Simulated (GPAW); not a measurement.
**Optical spectrum of CsPbI2Br, level by level**

Settings are changed, step by step, from a base run on CsPbI2Br.

Main program and level: GPAW 26.7.0; DFT, PBE, plane-wave PAW (GPAW data sets), scalar-relativistic, RPA, optical limit.

### Step 1. The structure

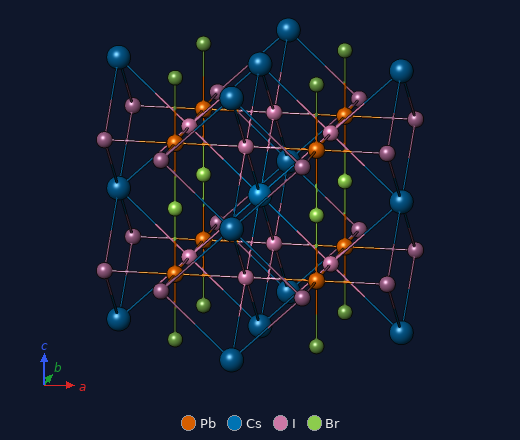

The cell as given, slightly off an axis (lead orange, caesium blue, iodine pink, bromine green). Some periodic images of atoms are drawn too.

### Step 2. Ground state

The self-consistent density comes first; it also tells whether there is a gap, which decides the occupations and the need for a Drude term.

This step: DFT, PBE, plane-wave PAW (GPAW data sets), scalar-relativistic, ground state (GPAW 26.7.0).

Input file gs.py:

```python
from ase import Atoms
from ase.dft.bandgap import bandgap
from gpaw import GPAW, PW, FermiDirac

atoms = Atoms(['Pb', 'Cs', 'I', 'I', 'Br'],
              cell=[[6.375296000000, 0.000000000000, 0.000000000000],
                    [0.000000000000, 6.375296000000, 0.000000000000],
                    [0.000000000000, 0.000000000000, 5.962220000000]],
              scaled_positions=[[0.000000000000, 0.000000000000, 0.000000000000],
                                [0.500000000000, 0.500000000000, 0.500000000000],
                                [0.500000000000, 0.000000000000, 0.000000000000],
                                [0.000000000000, 0.500000000000, 0.000000000000],
                                [0.000000000000, 0.000000000000, 0.500000000000]],
              pbc=[True, True, True])
atoms.calc = GPAW(mode=PW(450), xc='PBE', kpts={'size': (4, 4, 4), 'gamma': True},
                  occupations=FermiDirac(0.05), maxiter=150, txt='gs.txt')
print('energy (eV)', atoms.get_potential_energy())
print('Fermi level (eV)', atoms.calc.get_fermi_level())
print('valence electrons', atoms.calc.get_number_of_electrons())
print('gap (eV)', bandgap(atoms.calc, output=None)[0])
print('direct gap (eV)', bandgap(atoms.calc, direct=True, output=None)[0])
atoms.calc.write('gs.gpw')
```

On the command line:

```
$ OMP_NUM_THREADS=1 python gs.py
```

Numbers of over 12 decimals in the logs are rounded to 6 here.

What it wrote:

```text
__  _  _
 | _ |_)|_||  |
 |__||  | ||/\| - 26.7.0

Versions:
  Python: 3.12.14
  ASE:    3.29.0
  Numpy:  2.5.5
  Scipy:  1.18.1
  Libxc:  7.0.0

Input parameters:
  mode=PW(ecut=450.000000),
  kpts=MonkhorstPack(size=(4, 4, 4), gamma=True),
  maxiter=150,
  occupations=Occupations(name='fermi-dirac', width=0.05, fixmagmom=False),
  xc=XC(name='PBE')

Diagonalizing LCAO Hamiltonian
Converting LCAO to pw mode
[...]
|         14 |        -1.448 |     2.000 |
|         15 |        -1.448 |     2.000 |
[...]
|         24 |         7.632 |     0.000 |
|         25 |         7.632 |     0.000 |

Gap: 1.410 eV
Transition (v -> c):
  (s=0, k=17, n=21, [0.50, 0.50, 0.50]) -> (s=0, k=17, n=22, [0.50, 0.50, 0.50])
No difference between direct/indirect transitions

--- standard output ---
energy (eV) -14.751514
Fermi level (eV) 2.803740
valence electrons 44.0
gap (eV) 1.410480
direct gap (eV) 1.410480
[key lines of the parts left out:]
Converged in 9 steps
Free energy:     -14.751514
dipole moment: (-83.516571, -83.516571, -83.582208)  # |e|*Ang
```

Run time: 41 s. Hardware: 1 thread of AMD EPYC 7R43, shared host; peak memory 0.25 GiB.

Read-outs, printed or worked out from the files:

```
energy                 : -14.75 eV
Fermi energy           : 2.804 eV
gap on the k-mesh      : 1.410 eV
direct gap on the mesh : 1.410 eV
electrons              : 44
```

There is a gap, 1.41 eV on this mesh (points off the mesh can give less), so no carriers' term is needed.

### Step 3. Bands for the response

The response needs many more empty bands than the density does.

This step: DFT, PBE, plane-wave PAW (GPAW data sets), scalar-relativistic, bands at fixed density (GPAW 26.7.0).

Input file nscf.py:

```python
from ase.dft.bandgap import bandgap
from gpaw import GPAW, FermiDirac

calc = GPAW('gs.gpw').fixed_density(kpts={'size': (4, 4, 6), 'gamma': True}, nbands=104, convergence={'bands': 98},
                                    occupations=FermiDirac(0.001), txt='nscf.txt')
print('gap (eV)', bandgap(calc, output=None)[0])
print('direct gap (eV)', bandgap(calc, direct=True, output=None)[0])
print('top band over the Fermi level (eV)', min(calc.get_eigenvalues(kpt=k)[97] for k in range(len(calc.get_ibz_k_points()))) - calc.get_fermi_level())
calc.write('full.gpw', mode='all')
```

On the command line:

```
$ OMP_NUM_THREADS=1 python nscf.py
```

What it wrote:

```text
Diagonalizing LCAO Hamiltonian
Converting LCAO to pw mode
convergence criteria:
- Maximum integral of absolute [eigenst]ate change: 4e-08 eV^2 / valence electron
maximum number of iterations: 150

SCF iterations
|iter     |      energy | eigst |  dens |
|iter:   1||             | +3.67 |       |
|iter:   2||             | +2.44 |       |
|iter:   3||             | +1.57 |       |
[...]
|iter:  38||             | -7.29 |       |
|iter:  39||             | -7.40 |       |
|iter:  40||             | -7.55c|       |
SCF steps: 40
  __  _  _
 | _ |_)|_||  |
 |__||  | ||/\| - 26.7.0

Versions:
  Python: 3.12.14
  ASE:    3.29.0
  Numpy:  2.5.5
  Scipy:  1.18.1
  Libxc:  7.0.0

Input parameters:
  mode=PW(ecut=450.000000),
  convergence={'bands': 98},
  gpts=array([32, 32, 30]),
  kpts=MonkhorstPack(size=(4, 4, 6), gamma=True),
  maxiter=150,
  nbands=104,
  occupations=Occupations(name='fermi-dirac', width=0.001, fixmagmom=False),
  parallel={},
  xc=XC(name='PBE')

--- standard output ---
gap (eV) 1.410480
direct gap (eV) 1.410480
top band over the Fermi level (eV) 22.997790
```

Wall time 12 min (1 thread); peak memory 0.47 GiB.

### Step 4. Dielectric function, RPA

Transitions between filled and empty bands, summed over the zone, give the optical response, so mesh, band count and broadening shape it.

The induced potential is part of this response.

This step: DFT, PBE, plane-wave PAW (GPAW data sets), scalar-relativistic, RPA, optical limit (GPAW 26.7.0).

Input file df.py:

```python
from gpaw.response.df import DielectricFunction

df = DielectricFunction('full.gpw', frequencies={'type': 'nonlinear', 'domega0': 0.03, 'omega2': 8},
                        ecut=30,
                        eta=0.1,
                        nbands=98,
                        txt='df.txt')
for direction in ['x', 'z']:
    df.get_dielectric_function(xc='RPA', direction=direction, filename=f'df_{direction}.csv')
```

On the command line:

```
$ OMP_NUM_THREADS=1 python df.py
```

What it wrote:

```text
Using integrator: PointIntegrator
NonLinearFrequencyDescriptor(from 0.000 to 46.201 eV, 455 points)
Nonperiodic BCs:  [False False False]
Using integrator: PointIntegrator
NonLinearFrequencyDescriptor(from 0.000 to 46.201 eV, 455 points)
Nonperiodic BCs:  [False False False]

Calculating chi0 body with:
    Ground state adapter containing:
    Number of spins: 1
    Number of kpoints: 96
    Number of irreducible kpoints: 24
    Number of completely occupied states: 22
    Number of partially occupied states: 22

    Linear response parametrization:
    q_c: [0.0, 0.0, 0.0]
[...]
Calculating chi0 optical extensions with:
    Ground state adapter containing:
    Number of spins: 1
    Number of kpoints: 96
    Number of irreducible kpoints: 24
    Number of completely occupied states: 22
    Number of partially occupied states: 22

    Linear response parametrization:
    Number of frequency points: 455
    Planewave cutoff: 30.0
    Number of bands: 98
    Number of planewaves: 85
    Broadening (eta): 0.1
Integrating chi0 head and wings.

Symmetries of q_c:
    Direct symmetries (Uq -> q): 16
    Indirect symmetries (TUq -> q): 0
In total 16 allowed symmetries.

24 groups of equivalent kpoints. 75.0% reduction.

Integral kind: spectral function wings
```

Elapsed: 69 s, on 1 thread; peak memory 0.47 GiB.

Numbers from this step:

```
electronic dielectric constant ε∞, mean over x, y and z (by symmetry where fewer were run) : 6.334
```

The Im ε has structure finer than the step of the table below, so its rows give means over 1 eV, whole bins alone (the curve runs from 0 to 15.0 eV). Peaks (eV: height): E ∥ x 2.4: 12.7, 2.8: 13.6, 6.5: 3.35; E ∥ z 1.6: 1.84, 2.3: 4.87, 3.1: 6.44, 3.3: 6.45, 4.6: 3.13, 6.7: 3.39, 9.0: 2.29.

Sum at mesh points, not converged in k; values under the direct gap are tails of Lorentzian lines. Im ε against photon energy; means over each step:

```
photon energy (eV)  E ∥ x  E ∥ z
                 1  0.911  0.196
                 2   6.38   1.88
                 3   8.81   4.26
                 4   1.70   3.21
                 5   2.01   2.57
                 6   2.17   2.01
                 7   2.16   2.45
                 8   1.55   1.47
                 9   1.89   1.84
                10   1.30   1.63
                11  0.908   1.16
                12  0.942   1.10
                13  0.998   1.22
                14   1.01   1.02
```

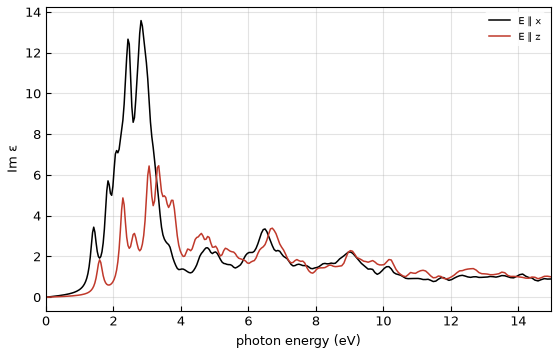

Im ε, plotted against photon energy.

### Step 5. Scissors of 2 eV

A scissors shift moves all empty bands up rigidly, as a cheap stand-in for the quasiparticle correction.

Edit df.py of step 4 so:

```diff
@@ -6,4 +6,5 @@
                         nbands=98,
+                        eshift=2,
                         txt='df.txt')
-for direction in ['x', 'z']:
+for direction in ['x']:
     df.get_dielectric_function(xc='RPA', direction=direction, filename=f'df_{direction}.csv')
```

On the command line:

```
$ OMP_NUM_THREADS=1 python df.py
```

What it wrote:

```text
Using integrator: PointIntegrator
NonLinearFrequencyDescriptor(from 0.000 to 46.201 eV, 455 points)
Nonperiodic BCs:  [False False False]
Using integrator: PointIntegrator
NonLinearFrequencyDescriptor(from 0.000 to 46.201 eV, 455 points)
Nonperiodic BCs:  [False False False]

Calculating chi0 body with:
    Ground state adapter containing:
    Number of spins: 1
    Number of kpoints: 96
    Number of irreducible kpoints: 24
    Number of completely occupied states: 22
    Number of partially occupied states: 22

    Linear response parametrization:
    q_c: [0.0, 0.0, 0.0]
[...]
Calculating chi0 optical extensions with:
    Ground state adapter containing:
    Number of spins: 1
    Number of kpoints: 96
    Number of irreducible kpoints: 24
    Number of completely occupied states: 22
    Number of partially occupied states: 22

    Linear response parametrization:
    Number of frequency points: 455
    Planewave cutoff: 30.0
    Number of bands: 98
    Number of planewaves: 85
    Broadening (eta): 0.1
Integrating chi0 head and wings.

Symmetries of q_c:
    Direct symmetries (Uq -> q): 16
    Indirect symmetries (TUq -> q): 0
In total 16 allowed symmetries.

24 groups of equivalent kpoints. 75.0% reduction.

Integral kind: spectral function wings
```

The job ended after 59 s (1 thread; peak memory 0.47 GiB).

This step gave:

- electronic dielectric constant ε∞ along x: 4.780

The Im ε has structure finer than the step of the table below, so its rows give means over 1 eV, whole bins alone (the curve runs from 0 to 15.0 eV). Peaks (eV: height): base run 2.4: 12.7, 2.8: 13.6, 6.5: 3.35; scissors of 2 eV 4.4: 12.5, 4.8: 13.5, 8.5: 3.38.

The runs together. Im ε against photon energy; means over each step:

```csv
photon energy (eV),base run,scissors of 2 eV
1,0.911,0.0325
2,6.38,0.0975
3,8.81,0.953
4,1.70,6.42
5,2.01,8.87
6,2.17,1.72
7,2.16,2.03
8,1.55,2.19
9,1.89,2.19
10,1.30,1.58
11,0.908,1.93
12,0.942,1.34
13,0.998,0.934
14,1.01,0.961
```

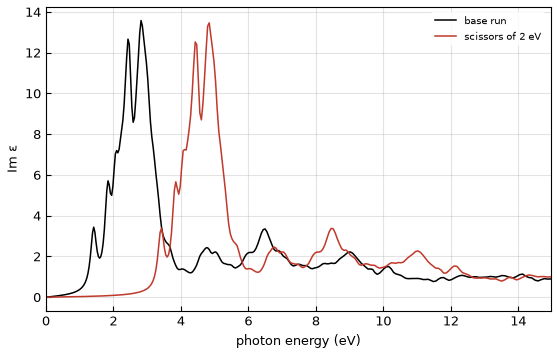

Im ε, plotted against photon energy.

ε∞ along x goes from 7.14 to 4.78, at about the same cost with the bands' step included (this step alone took 59 s, against 69 s). The two runs hold different numbers of directions, so their times don't compare closely.

### Step 6. Bootstrap kernel with scissors of 2 eV

A long-range kernel whose strength is iterated with ε.

This step: DFT, PBE, plane-wave PAW (GPAW data sets), scalar-relativistic, linear-response TDDFT with the bootstrap kernel, optical limit (GPAW 26.7.0).

Edit df.py of step 5 so:

```diff
@@ -9,2 +9,2 @@
 for direction in ['x']:
-    df.get_dielectric_function(xc='RPA', direction=direction, filename=f'df_{direction}.csv')
+    df.get_dielectric_function(xc='Bootstrap', direction=direction, filename=f'df_{direction}.csv')
```

On the command line:

```
$ OMP_NUM_THREADS=1 python df.py
```

What it wrote:

```text
Using integrator: PointIntegrator
NonLinearFrequencyDescriptor(from 0.000 to 46.201 eV, 455 points)
Nonperiodic BCs:  [False False False]
Using integrator: PointIntegrator
NonLinearFrequencyDescriptor(from 0.000 to 46.201 eV, 455 points)
Nonperiodic BCs:  [False False False]

Calculating chi0 body with:
    Ground state adapter containing:
    Number of spins: 1
    Number of kpoints: 96
    Number of irreducible kpoints: 24
    Number of completely occupied states: 22
    Number of partially occupied states: 22

    Linear response parametrization:
    q_c: [0.0, 0.0, 0.0]
[...]
Calculating chi0 optical extensions with:
    Ground state adapter containing:
    Number of spins: 1
    Number of kpoints: 96
    Number of irreducible kpoints: 24
    Number of completely occupied states: 22
    Number of partially occupied states: 22

    Linear response parametrization:
    Number of frequency points: 455
    Planewave cutoff: 30.0
    Number of bands: 98
    Number of planewaves: 85
    Broadening (eta): 0.1
Integrating chi0 head and wings.

Symmetries of q_c:
    Direct symmetries (Uq -> q): 16
    Indirect symmetries (TUq -> q): 0
In total 16 allowed symmetries.

24 groups of equivalent kpoints. 75.0% reduction.

Integral kind: spectral function wings
```

Run time: 59 s. Hardware: 1 thread; peak memory 0.47 GiB.

Numbers from this step:

```
electronic dielectric constant ε∞ along x : 5.527
```

The Im ε has structure finer than the step of the table below, so its rows give means over 1 eV, whole bins alone (the curve runs from 0 to 15.0 eV). Peaks (eV: height): base run 2.4: 12.7, 2.8: 13.6, 6.5: 3.35; bootstrap kernel with scissors of 2 eV 3.4: 6.92, 4.3: 16.1, 4.7: 12.4, 8.5: 3.38.

The runs together. Table of Im ε by photon energy; means over each step:

| photon energy (eV) | base run | bootstrap kernel with scissors of 2 eV |
| --- | --- | --- |
| 1 | 0.911 | 0.0474 |
| 2 | 6.38 | 0.152 |
| 3 | 8.81 | 1.96 |
| 4 | 1.70 | 11.4 |
| 5 | 2.01 | 7.13 |
| 6 | 2.17 | 1.47 |
| 7 | 2.16 | 2.00 |
| 8 | 1.55 | 2.29 |
| 9 | 1.89 | 2.06 |
| 10 | 1.30 | 1.56 |
| 11 | 0.908 | 1.86 |
| 12 | 0.942 | 1.26 |
| 13 | 0.998 | 0.894 |
| 14 | 1.01 | 0.950 |

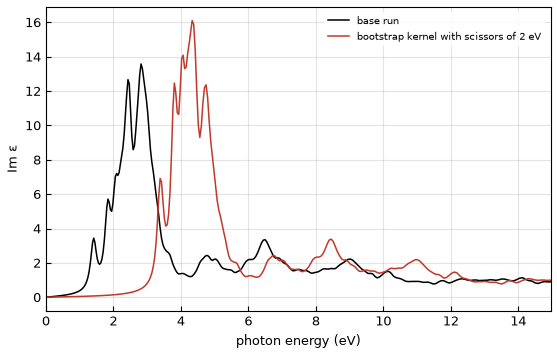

Im ε, plotted against photon energy.

ε∞ along x goes from 7.14 to 5.53, at about the same cost with the bands' step included (this step alone took 59 s, against 69 s). Kernel and scissors change together here, so their effects are mixed. The two runs hold different numbers of directions, so their times don't compare closely.

### Step 7. Tetrahedron sum

Another way to do the sum over the zone.

This step: DFT, PBE, plane-wave PAW (GPAW data sets), scalar-relativistic, RPA, optical limit (GPAW 26.7.0).

Input file df.py:

```python
from gpaw.response.df import DielectricFunction

df = DielectricFunction('full.gpw', frequencies={'type': 'nonlinear', 'domega0': 0.03, 'omega2': 8},
                        ecut=30,
                        eta=0.1,
                        nbands=98,
                        integrationmode='tetrahedron integration',
                        txt='df.txt')
for direction in ['x']:
    df.get_dielectric_function(xc='RPA', direction=direction, filename=f'df_{direction}.csv')
```

On the command line:

```
$ OMP_NUM_THREADS=1 python df.py
```

What it wrote:

```text
Using integrator: TetrahedronIntegrator
NonLinearFrequencyDescriptor(from 0.000 to 46.201 eV, 455 points)
Nonperiodic BCs:  [False False False]
Using integrator: TetrahedronIntegrator
NonLinearFrequencyDescriptor(from 0.000 to 46.201 eV, 455 points)
Nonperiodic BCs:  [False False False]

Calculating chi0 body with:
    Ground state adapter containing:
    Number of spins: 1
    Number of kpoints: 96
    Number of irreducible kpoints: 24
    Number of completely occupied states: 22
    Number of partially occupied states: 22

    Linear response parametrization:
[...]
24 groups of equivalent kpoints. 75.0% reduction.

Calculating chi0 optical extensions with:
    Ground state adapter containing:
    Number of spins: 1
    Number of kpoints: 96
    Number of irreducible kpoints: 24
    Number of completely occupied states: 22
    Number of partially occupied states: 22

    Linear response parametrization:
    Number of frequency points: 455
    Planewave cutoff: 30.0
    Number of bands: 98
    Number of planewaves: 85
    Broadening (eta): 0.1
Integrating chi0 head and wings.

Symmetries of q_c:
    Direct symmetries (Uq -> q): 16
    Indirect symmetries (TUq -> q): 0
In total 16 allowed symmetries.

24 groups of equivalent kpoints. 75.0% reduction.
```

Wall time 59 s (1 thread); peak memory 0.49 GiB.

This step gave:

```
electronic dielectric constant ε∞ along x : 6.438
```

The tetrahedron sum gives smoother curves; where it departs from the point sum, at least one of the two isn't converged on this mesh.

The Im ε has structure finer than the step of the table below, so its rows give means over 0.5 eV, whole bins alone (the curve runs from 0 to 15.0 eV). Peaks (eV: height): base run 2.43: 12.7, 2.82: 13.6, 6.49: 3.35; tetrahedron sum 3.14: 9.28.

The runs together. Im ε against photon energy; means over each step:

```csv
photon energy (eV),base run,tetrahedron sum
0.5,0.111,0.0567
1.0,0.470,0.151
1.5,2.48,0.581
2.0,6.17,2.71
2.5,10.3,7.08
3.0,10.5,9.07
3.5,3.44,8.65
4.0,1.44,5.83
4.5,1.76,3.53
5.0,2.13,2.48
5.5,1.56,1.82
6.0,2.08,2.07
6.5,2.95,2.63
7.0,2.08,2.26
7.5,1.58,1.64
8.0,1.50,1.37
8.5,1.71,1.80
9.0,2.08,2.09
9.5,1.50,1.59
10.0,1.33,1.29
10.5,1.08,1.15
11.0,0.906,0.953
11.5,0.856,0.812
12.0,0.924,0.915
12.5,1.02,0.996
13.0,0.992,0.977
13.5,1.02,0.946
14.0,1.04,1.02
14.5,0.893,1.03
```

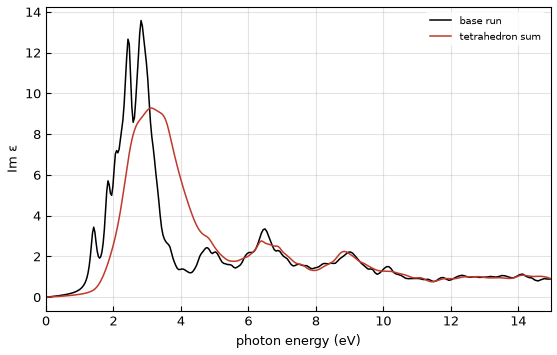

Im ε, plotted against photon energy.

ε∞ along x goes from 7.14 to 6.44, at about the same cost with the bands' step included (this step alone took 59 s, against 69 s). The two runs hold different numbers of directions, so their times don't compare closely.

(Continued in part 2 of 2.)

[Machine, clock and banner lines and Python warnings are left out of the logs.]

[Logs are printed without paths, hosts, clocks, repeated set-up lines and the standing remarks that a program may print on its own settings, such as how far it seeks lower states.]

[Hosts, paths, dates, database ids (printed as entryN), source tags and the programs' standing remarks are cut or masked in the printed files.]
